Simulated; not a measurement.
# C₂H₄FNOS: single points with varied inputs, part 2 of 2

Gaussian basis; the settings change from run to run. Earlier steps stand in the parts before.

## (8) PBE-QIDH/x2c-TZVPPall

Set apart from the defaults: atoms shaken by 0.08 Å, density fitting with def2-universal-jkfit, high accuracy.

Input file in.yaml:

```yaml
crystal:
  periodic: [false, false, false]
  atoms:
    - {symbol: N, position_ang: [-0.027692, -1.371209, -0.558709]}
    - {symbol: C, position_ang: [0.193115, -0.268797, 0.367226]}
    - {symbol: S, position_ang: [0.780762, -0.752034, 1.932085]}
    - {symbol: C, position_ang: [-0.090115, 0.946768, -0.076841]}
    - {symbol: O, position_ang: [-0.434851, 1.459823, -1.148128]}
    - {symbol: F, position_ang: [0.039847, 1.949514, 0.937007]}
    - {symbol: H, position_ang: [-0.338995, -1.052288, -1.520530]}
    - {symbol: H, position_ang: [0.634153, -1.828005, -0.592350]}
    - {symbol: H, position_ang: [-0.238768, -1.545635, 2.246558]}
    - {symbol: H, position_ang: [-0.027863, 2.131649, -1.399567]}
basis:
  gaussian: {orbitals: x2c-TZVPPall, fitting: {mean_field: def2-universal-jkfit}}
hamiltonian: {xc: {name: PBE-QIDH}}
accuracy: high
```

Run with:

```console
> dft run in.yaml --threads 4 --pin off --events-out ev --progress --plain --max-ram 10444MiB
```

Standard output:

```text
Functional definition: PBE-QIDH
  name "PBE-QIDH"
  cite "Brémond, Sancho-García, Pérez-Jiménez & Adamo, J. Chem. Phys. 141, 031101 (2014) doi:10.1063/1.4890314"
  cite "Perdew, Burke & Ernzerhof, Phys. Rev. Lett. 77, 3865 (1996) doi:10.1103/PhysRevLett.77.3865"
  parameter a = 3^(-1/3)
  parameter c = 1/3
  exchange = (1 - a)*pbe_x + a*exact_x
  correlation = (1 - c)*pbe_c + c*(mp2_os + mp2_ss)
581 factors; integrals over basis functions are off by at most 1.7e0 eV
mean field evaluation 1: about -19230.5930 eV, gradient 5.2e1 eV
mean field evaluation 2: about -19230.5938 eV, gradient 5.2e1 eV
mean field evaluation 4: about -19235.2617 eV, gradient 4.3e0 eV
mean field evaluation 8: about -19235.3120 eV, gradient 4.1e-2 eV
mean field evaluation 16: about -19235.3120 eV, gradient 3.5e-5 eV
mean field -19235.31204741 eV, -706.8846795796 hartree, gradient 4.9e-8 eV, S^2 0.000000; 0 other end points of the search recorded, 0 dependent functions left out
10 core orbitals not correlated: weight in the atoms' cores, before any rotation towards them, 1.000 or more for the frozen orbitals, at most 0.000 for the correlated occupied ones
reference -19235.31204847 eV, -706.8846796184 hartree; 18, 18 occupied and 225, 225 virtual orbitals, 581 factors
second order -36.00239659 eV of doubles, -0.00000000 eV of singles
Total energy: -19247.31284733 eV, -707.3257008423 hartree
Relativity: scalar
```

Wall time 7 s (4 threads of Arm Neoverse V1, shared host); peak memory 0.48 GiB.

## (9) RPBE/def2-mTZVPP

This run has atoms shaken by 0.15 Å, D4 dispersion, high accuracy.

Input file in.yaml:

```yaml
crystal:
  periodic: [false, false, false]
  atoms:
    - {symbol: N, position_ang: [-0.169088, -1.537840, -0.376771]}
    - {symbol: C, position_ang: [0.296345, -0.331315, 0.377666]}
    - {symbol: S, position_ang: [0.637685, -0.634141, 1.696918]}
    - {symbol: C, position_ang: [-0.153334, 1.234818, -0.032504]}
    - {symbol: O, position_ang: [-0.604029, 1.463878, -1.128146]}
    - {symbol: F, position_ang: [0.080874, 2.273311, 0.765690]}
    - {symbol: H, position_ang: [-0.351036, -1.016118, -1.691765]}
    - {symbol: H, position_ang: [0.910785, -1.817448, -0.707973]}
    - {symbol: H, position_ang: [-0.360727, -1.503257, 2.222626]}
    - {symbol: H, position_ang: [-0.410008, 2.429625, -1.413337]}
basis:
  gaussian: {orbitals: def2-mTZVPP}
hamiltonian: {xc: {name: RPBE}, dispersion: d4}
accuracy: high
```

Same command.

Standard output:

```text
Functional definition: RPBE
  name "RPBE"
  cite "Hammer, Hansen & Nørskov, Phys. Rev. B 59, 7413 (1999) doi:10.1103/PhysRevB.59.7413"
  cite "Perdew, Burke & Ernzerhof, Phys. Rev. Lett. 77, 3865 (1996) doi:10.1103/PhysRevLett.77.3865"
  parameter kappa = 0.804
  parameter beta = 0.06672455060314922
  exchange = rpbe_x(kappa = kappa, mu = beta*pi^2/3)
  correlation = pbe_c(beta = beta)
3270 factors; integrals over basis functions are off by at most 2.7e-8 eV
mean field evaluation 1: about -19207.5966 eV, gradient 8.3e1 eV
mean field evaluation 2: about -19064.2404 eV, gradient 1.9e2 eV
mean field evaluation 4: about -19221.9465 eV, gradient 1.7e1 eV
mean field evaluation 8: about -19222.6957 eV, gradient 1.3e0 eV
mean field evaluation 16: about -19222.6970 eV, gradient 1.1e-3 eV
mean field -19222.69699650 eV, -706.4210850094 hartree, gradient 2.3e-8 eV, S^2 0.000000; 0 other end points of the search recorded, 0 dependent functions left out
reference -19222.69699942 eV, -706.4210851166 hartree; 28, 28 occupied and 129, 129 virtual orbitals, 3270 factors
Total energy: -19223.56611596 eV, -706.4530245604 hartree
```

Run time: 6 s. Hardware: 4 threads of Arm Neoverse V1, shared host; peak memory 0.63 GiB.

## (10) SVWN5/def2-SVP

Input file in.yaml:

```yaml
crystal:
  periodic: [false, false, false]
  atoms:
    - {symbol: N, position_ang: [-0.079859, -1.313642, -0.557891]}
    - {symbol: C, position_ang: [0.152469, -0.250650, 0.324581]}
    - {symbol: S, position_ang: [0.784262, -0.651419, 1.907948]}
    - {symbol: C, position_ang: [-0.119729, 1.013101, 0.002381]}
    - {symbol: O, position_ang: [-0.600654, 1.378974, -1.199328]}
    - {symbol: F, position_ang: [-0.029306, 2.027846, 0.863460]}
    - {symbol: H, position_ang: [-0.366164, -0.995347, -1.474270]}
    - {symbol: H, position_ang: [0.717238, -1.932765, -0.623253]}
    - {symbol: H, position_ang: [-0.175094, -1.543219, 2.221676]}
    - {symbol: H, position_ang: [-0.200063, 2.216023, -1.462204]}
basis:
  gaussian: {orbitals: def2-SVP}
hamiltonian: {xc: {name: SVWN5}}
```

The command is unchanged.

Standard output:

```text
Functional definition: SVWN5
  name "SVWN5"
  cite "Dirac, Proc. Camb. Phil. Soc. 26, 376 (1930) doi:10.1017/S0305004100016108"
  cite "Slater, Phys. Rev. 81, 385 (1951) doi:10.1103/PhysRev.81.385"
  cite "Vosko, Wilk & Nusair, Can. J. Phys. 58, 1200 (1980) doi:10.1139/p80-159"
  exchange = slater_x
  correlation = vwn5_c
1216 factors; their error is unknown
mean field evaluation 1: about -19108.1875 eV, gradient 6.9e1 eV
mean field evaluation 2: about -19075.5449 eV, gradient 1.3e2 eV
mean field evaluation 4: about -19117.7455 eV, gradient 1.1e1 eV
mean field evaluation 8: about -19118.0019 eV, gradient 9.9e-2 eV
mean field evaluation 16: about -19117.9315 eV, gradient 2.4e-4 eV
mean field -19117.93150783 eV, -702.5710243133 hartree, gradient 2.1e-5 eV, S^2 0.000000; 0 other end points of the search recorded, 0 dependent functions left out
reference -19117.93153461 eV, -702.5710252975 hartree; 28, 28 occupied and 80, 80 virtual orbitals, 1216 factors
Total energy: -19117.93153461 eV, -702.5710252975 hartree
```

Run time: 0.6 s. Hardware: 4 threads of Arm Neoverse V1, shared host; peak memory 0.48 GiB.

## (11) The runs in one table

```csv
level,charge,multiplicity,geometry,functions,energy (eV),time
PBE/def2-SVP,0,1,relaxed,108,-19204.356,1.8 s
SVWN5/def2-SVP,0,1,scaled,108,-19117.331,0.75 s
revPBE/6-31G*,-1,2,relaxed,102,-19219.817,11 s
wB97M-V/def2-TZVPP,0,1,scaled,253,-19227.703,12 s
B3LYP5/aug-pcseg-2,0,1,relaxed,372,-19226.511,12 s
r2SCAN0/cc-pVTZ,0,1,relaxed,240,-19225.138,40 s
PBE-QIDH/x2c-TZVPPall,0,1,shaken,253,-19247.313,7 s
RPBE/def2-mTZVPP,0,1,shaken,157,-19223.566,6 s
SVWN5/def2-SVP,0,1,relaxed,108,-19117.932,0.6 s
```

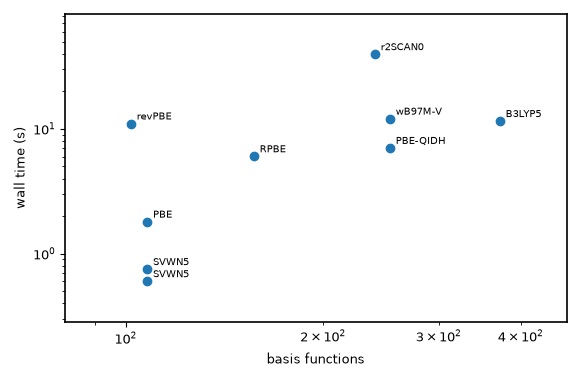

Wall time against the number of basis functions (shared host).

## (12) Summary of results

The summary covers parts 1 to 2.

```
                                         quantity                  value
                                             runs                      9
                                         quickest  SVWN5/def2-SVP, 0.6 s
                                          slowest  r2SCAN0/cc-pVTZ, 40 s
spread of total energies, same state and geometry               108.6 eV
                  dipole, same state and geometry         2.20 to 2.34 D
```

What this shows: Run time spans a factor of 66, from SVWN5/def2-SVP to r2SCAN0/cc-pVTZ. The jobs differ in tasks and options as well as level. Total energies at one charge and spin differ by 109 eV between levels, so only differences within one level mean anything. At the PBE0-D4/def2-TZVP geometry and in the same state, runs without warnings or point charges leave forces up to 1.10 eV/Å (PBE/def2-SVP), against 2.8 eV/Å where the atoms were moved. At that geometry and state the dipole changes by 6 % between the lowest and highest value.
